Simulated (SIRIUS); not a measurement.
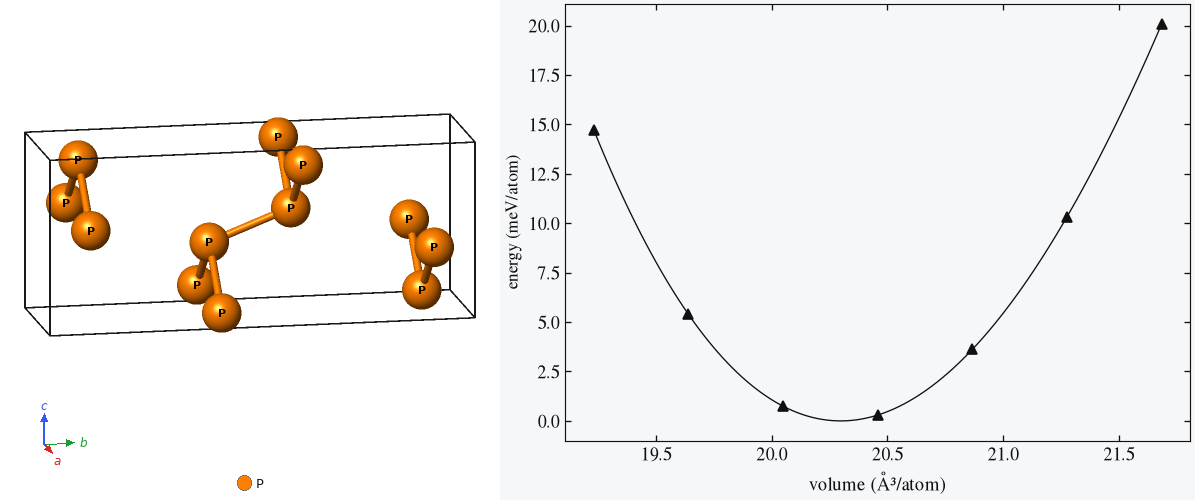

**Figure.** Energy against volume for P, space group Cmce (No. 64). The conventional cell is drawn beside the plot.

A third-order Birch–Murnaghan fit gives V0 = 20.30 Å³/atom, B0 = 76.4 GPa and B′ = 4.3. The energy is 14.73 meV/atom at volume 19.23 Å³/atom and 20.08 meV/atom at 21.69 Å³/atom; the lowest computed point is at volume 20.46 Å³/atom (0.30 meV/atom).

How it was computed, with SIRIUS 7.12.0: all-electron LAPW DFT, no spin polarisation; energies at scaled volumes of the given cell, shape and fractions fixed, counted from the fit's minimum, third-order Birch-Murnaghan fit. Level: PBEsol.

k mesh 8×8×6; occupations Fermi–Dirac; smearing width 0.05 eV; potentials all electron FP LAPW; program settings basis apw+lo standard, gk cutoff 3.9 1/bohr, pw cutoff 20 1/bohr.

Cell as given: a = 5.708 Å, b = 5.708 Å, c = 4.544 Å, α = 90.00°, β = 90.00°, γ = 146.44°; 4 atoms.

Keep in mind: shape and atomic fractions are frozen while scaling, which makes layered, chain and framework solids too stiff.

Time and hardware: the PBEsol equation of state behind this (4 atoms in its input) took 66 min of wall time on 2 threads of AMD EPYC 7571. The host was shared with other jobs, which can slow a run.
